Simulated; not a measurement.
# WC: crystal structure

WC in the tetragonal space group P4/nmm, with a = 3.041 Å and c = 4.441 Å. The picture shows the structure after relaxing cell and atoms with PBEsol.

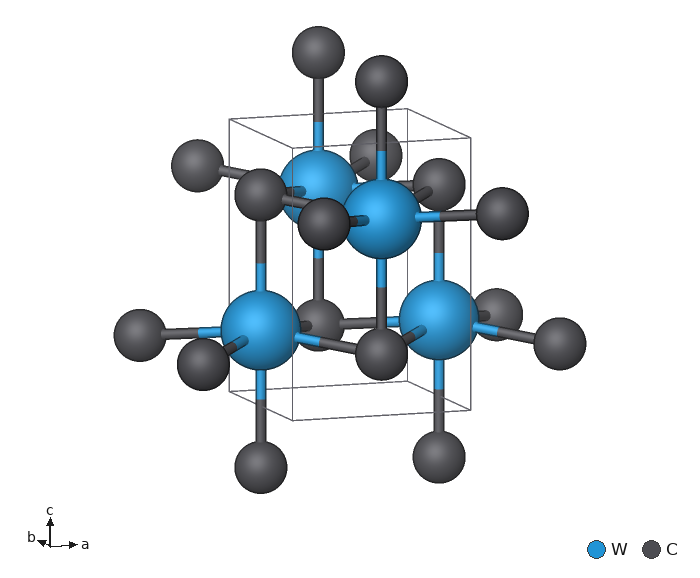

Thin lines mark the conventional cell. Atoms beyond the cell are drawn where they complete the neighbours of those inside.

Each W has six C neighbours, 2.16–2.24 Å away, at the corners of a distorted octahedron. The WC₆ octahedra share edges and corners with one another. Each C is bound to six W. Taken together, the bonds run through the whole crystal in three dimensions.

With 2 formula units in a cell of 41.1 Å³ the density is 15.84 g/cm³. The run says nothing on whether this crystal structure is the stable one.

Run time: 22 s on 4 threads of Arm Neoverse V2, shared host (cell relaxation, PBEsol, WC, 4 atoms, k-mesh 12×12×10, cutoff 420 eV).
